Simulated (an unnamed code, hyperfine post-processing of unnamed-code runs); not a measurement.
# Fermi-contact shifts in VF4, part 2 of 2

How far does V shift the 19F resonances of VF4 at 320 K?

DFT, PBEsol+U, plane-wave PAW, default files, collinear spin, scalar-relativistic.

So far: The structure; All moments parallel.

## Step 3: One ion reversed at a time

Above the ordering point the moments are not free: their couplings set the Weiss constant, which scales every shift. Reversing one ion measures these couplings, and shows at once how much of each shift that ion sends.

Contents of input.yaml:

```yaml
crystal:
  lattice:
    - [5.34, 0.0, 0.0]
    - [0.0, 5.17, 0.0]
    - [-2.6283809896, 0.0, 4.6478256575]
  atoms:
    - { symbol: V, position: [0.0, 0.5, 0.5], spin: -0.8 }
    - { symbol: V, position: [0.0, 0.0, 0.0], spin: 0.8 }
    - { symbol: F, position: [0.9216458574, 0.8025626373, 0.6622765085] }
    - { symbol: F, position: [0.0783541426, 0.3025626373, 0.8377234915] }
    - { symbol: F, position: [0.0783541426, 0.1974373627, 0.3377234915] }
    - { symbol: F, position: [0.9216458574, 0.6974373627, 0.1622765085] }
    - { symbol: F, position: [0.3582716335, 0.9110634992, 0.1597944884] }
    - { symbol: F, position: [0.6417283665, 0.4110634992, 0.3402055116] }
    - { symbol: F, position: [0.6417283665, 0.0889365008, 0.8402055116] }
    - { symbol: F, position: [0.3582716335, 0.5889365008, 0.6597944884] }
magnetization:
  spin_polarized: true
kpoints:
  mp_grid: { grid: [5, 4, 5] }
scf:
  lower_state_search: "off"
  occupations: { method: fermi_dirac, width: 0.02 }
hamiltonian:
  xc: pbesol
  hubbard: [{ species: V, l: d, u_eff: 3.25 }]
output:
  efg: { contact_densities: true, quadrupole_moments_barn: { V: -0.052 } }
  forces: false
```

The run is started by

```console
> dft run input.yaml --threads 4 --pin off --max-ram 8192MiB --backend cpu --events-out ev --progress --plain --runs-dir out
```

What it wrote:

```text
[a pick of lines, long numbers rounded; other set-up, energy and force rows are left out]
[...]
atom   1  V  V_zz =    -4.781937   η = 0.0120   by run symmetry: allowed   C_q = +6.0126 MHz
[...]
atom   2  V  V_zz =    -4.781971   η = 0.0120   by run symmetry: allowed   C_q = +6.0126 MHz
[...]
atom   3  F  V_zz =   +13.317320   η = 0.1703   by run symmetry: allowed
[...]
atom   4  F  V_zz =   +13.317321   η = 0.1703   by run symmetry: allowed
[...]
atom   5  F  V_zz =   +13.317320   η = 0.1703   by run symmetry: allowed
[...]
atom   6  F  V_zz =   +13.317321   η = 0.1703   by run symmetry: allowed
[...]
atom   7  F  V_zz =    +2.779232   η = 0.0733   by run symmetry: allowed
[...]
atom   8  F  V_zz =    +2.779250   η = 0.0733   by run symmetry: allowed
[...]
atom   9  F  V_zz =    +2.779232   η = 0.0733   by run symmetry: allowed
[...]
atom  10  F  V_zz =    +2.779250   η = 0.0733   by run symmetry: allowed
[...]
Occupation matrices written to <dir>
```

The job ended after 21 s (4 threads of Arm Neoverse V2, shared host; peak memory 0.9 GiB).

The parallel state has -12174.6054 eV at zero smearing. Each flip reverses one ion with all its periodic images. It gives an energy and, by half the change of the contact field, the share of that set of ions in each shift at 320 K (ppm; atoms of one site can get unlike shares):

```tsv
atom reversed	energy (eV)	change (meV)	F(1)	F(2)
V1	-12174.6240	-18.6	-253 / -206	-78 / -29
```

In mean-field theory Θ = ΔE (S + 1) / (6 S k_B): Θ = -108 K. Couplings between an ion and its own images are missing, but in this cell they lie beyond the nearest magnetic neighbours. Θ = 0 is used for the shifts.

## Step 4: The ladder of functionals

Spin transfer to the ligands hangs on how far the functional delocalises the open shell, so other levels show how much the fields depend on it.

Contact fields (T) with all moments parallel; times on 4 threads of Arm Neoverse V2, shared host.

```tsv
level	moment (μB)	time	F(1)	F(2)
PBEsol +U V 3.25 eV	2.00	12 s	-0.218	-0.0510
LDA +U V 4 eV	2.00	11 s	-0.486	-0.0980
PBEsol +U V 1 eV	2.00	14 s	0.0266	-0.0223
```

## Step 5: Shifts at temperature

The shift is δ = B · g μB (S + 1) / (3 k_B (T − Θ)) with g = 2; at 320 K and Θ = 0 K one tesla gives 2099 ppm. The anisotropy is a sum over point dipoles on the V ions, scaled alike; on atoms bound to V, spin in their own p shell adds an anisotropy that this leaves out.

```tsv
site	nucleus	δ_iso (ppm)	with the calculated Θ	reduced anisotropy (ppm)	asymmetry
F(1)	19F	-458	-343	907	0.17
F(2)	19F	-107	-80	755	0.01
```

The reduced anisotropy is δ_zz − δ_iso, with zz the principal value farthest from δ_iso. The Weiss constant adds its own doubt: exchange couplings from semilocal functionals with a U can miss even their sign, and a Θ lower by 100 K would lower every shift by 24 %.

19F MAS at 2.35 T (94.2 MHz), 62.5 kHz, 320 K; contact and dipolar shift alone, no orbital or quadrupolar part; lines under 1.5 % of the strongest are left out. Lines of the NMR spectrum (strongest = 100):

```tsv
position (ppm)	label	intensity
-1122.1	F(1) -1	15
-770.7	F(2) -1	11
-458.5	F(1) centre	92
-107.1	F(2) centre	100
205.1	F(1) +1	10
556.5	F(2) +1	7.7
868.7	F(1) +2	3.3
1220.1	F(2) +2	2.2
```

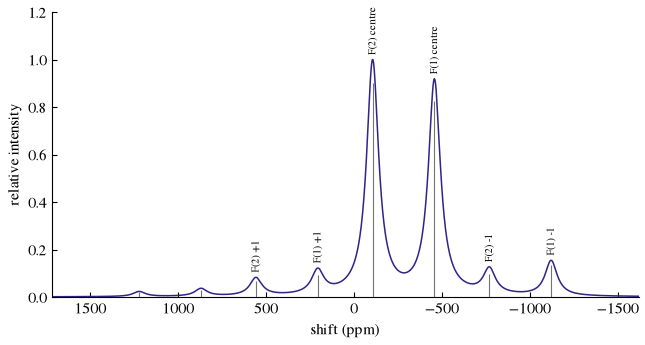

The NMR spectrum, broadened with Lorentzians of width 83 ppm; bars mark the lines.

## Step 6: Summary of results

* spin of V: 0.50
* Weiss constant, mean field (rough, not used): -108 K
* 19F contact shift at 320 K, Θ = 0 K: -458, -107 ppm

**Reading.** At 320 K the V moments shift 19F on F(1) by -458 ppm and 19F on F(2) by -107 ppm, scaled with a pure Curie law. No measured Weiss constant is at hand, and the one from single flips is too rough to scale with, so the shifts are given for a pure Curie law; each 30 K of Θ would move them by about 9 %. The calculated Θ of -108 K would multiply them by 0.75. Over the levels shown that keep the moment, the field at F(1) runs from -0.486 T (LDA +U V 4 eV) to 0.0266 T (PBEsol +U V 1 eV); among the sites in the table it changes sign at F(1). On F(1) the levels differ even in sign, so neither size nor sign of that shift is settled. 1 further run of this session (trial settings, or flips that did not finish) is not shown. All this holds only well above the ordering temperature and the strongest exchange, neither of which is computed. The orbital (chemical) shift and the pseudocontact shift from g anisotropy are not included. The moment is taken as spin only; V in this state can carry an orbital part, which tends to lower the real effective moment. For anions bound to the magnetic ion the point-dipole anisotropy lacks the spin in their own p orbitals, and their lines are broad and relax fast. On F(1) and F(2) total and valence fields differ by over a quarter of the total (by up to 13 times the total); that core part hangs on the functional and on the program's treatment of the cores, and where it exceeds the total neither size nor sign of the shift is settled. The dipole sum is for a spherical crystallite; bulk susceptibility, which broadens real lines, is left out.

[Logs are printed without paths, hosts, clocks, repeated set-up lines and the standing remarks that a program may print on its own settings, such as how far it seeks lower states.]

[Hosts, paths, dates, database ids (printed as entryN), source tags and the programs' standing remarks are cut or masked in the printed files.]
